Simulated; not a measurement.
# Run report: AlBNH4, single-point calculation

System: AlBNH4, multiplicity 2.
Method: UKS r2SCAN-D4/def2-TZVPP.

The geometry comes from this level: PBE0-D4/def2-TZVP.

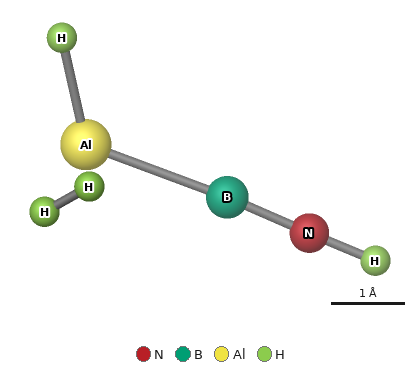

*The structure as given in the input (ball-and-stick view, seen at a tilt). Sticks mark near contacts.*

Bond lengths as drawn: Al–B 2.09 Å, Al–H 1.59 Å, B–N 1.24 Å, H–H 0.77 Å and H–N 0.99 Å.

## Input
```yaml
crystal:
  periodic: [false, false, false]
  atoms:
    - {symbol: N, position_ang: [-1.567383, -0.061451, -0.884648]}
    - {symbol: B, position_ang: [-0.414350, -0.108780, -0.424865]}
    - {symbol: Al, position_ang: [1.574270, -0.143325, 0.206001]}
    - {symbol: H, position_ang: [1.565497, 1.668867, 1.276711]}
    - {symbol: H, position_ang: [-2.493195, -0.034357, -1.241568]}
    - {symbol: H, position_ang: [0.972135, 1.360121, 1.654075]}
    - {symbol: H, position_ang: [2.056202, -1.032293, 1.433972]}
basis:
  gaussian: {orbitals: def2-TZVPP}
magnetization: {spin_polarized: true, initial_magnetization: 1}
hamiltonian: {xc: r2scan, dispersion: d4}
```

Run on 2 threads of Arm Neoverse V2, 23 GiB of memory available, shared host.

Launch command:
```bash
dft run in.yaml --threads 2 --pin off --events-out ev --progress --plain --max-ram 4352MiB
```

## What the program printed
```
Functional definition: r2SCAN
  name "r2SCAN"
  cite "Furness, Kaplan, Ning, Perdew & Sun, J. Phys. Chem. Lett. 11, 8208 (2020) doi:10.1021/acs.jpclett.0c02405"
  cite "Furness, Kaplan, Ning, Perdew & Sun, J. Phys. Chem. Lett. 11, 9248 (2020) doi:10.1021/acs.jpclett.0c03077"
  parent r2scan
  parameter k0 = 0.174
  parameter k1 = 0.065
  parameter a1 = 4.9479
  exchange = r2scan_x(k0 = k0, k1 = k1, a1 = a1)
  correlation = r2scan_c
829 factors; their error is unknown
mean field evaluation 1: about -8813.2723 eV, gradient 5.1e1 eV
mean field evaluation 2: about -8695.6751 eV, gradient 1.1e2 eV
mean field evaluation 4: about -8824.8630 eV, gradient 7.6e0 eV
mean field evaluation 8: about -8825.2990 eV, gradient 9.9e-2 eV
mean field evaluation 16: about -8825.2940 eV, gradient 4.7e-3 eV
mean field -8825.29402313 eV, -324.3235733511 hartree, gradient 2.3e-5 eV, S^2 0.753801; 0 other end points of the search recorded, 0 dependent functions left out
reference -8825.29403990 eV, -324.3235739673 hartree; 15, 14 occupied and 145, 146 virtual orbitals, 829 factors
Total energy: -8825.32085410 eV, -324.3245593709 hartree
```

## Summary

| quantity | value |
| --- | --- |
| outcome | converged |
| total energy | −8825.3209 eV |
| mean-field energy | −8825.2940 eV |
| dispersion energy | −0.0268 eV |
| ⟨S²⟩ | 0.754 |
| SCF solution under orbital rotations | stable |
| wall time | 4.8 s (CPU time 9.1 s) |
| peak memory | 0.3 GiB |
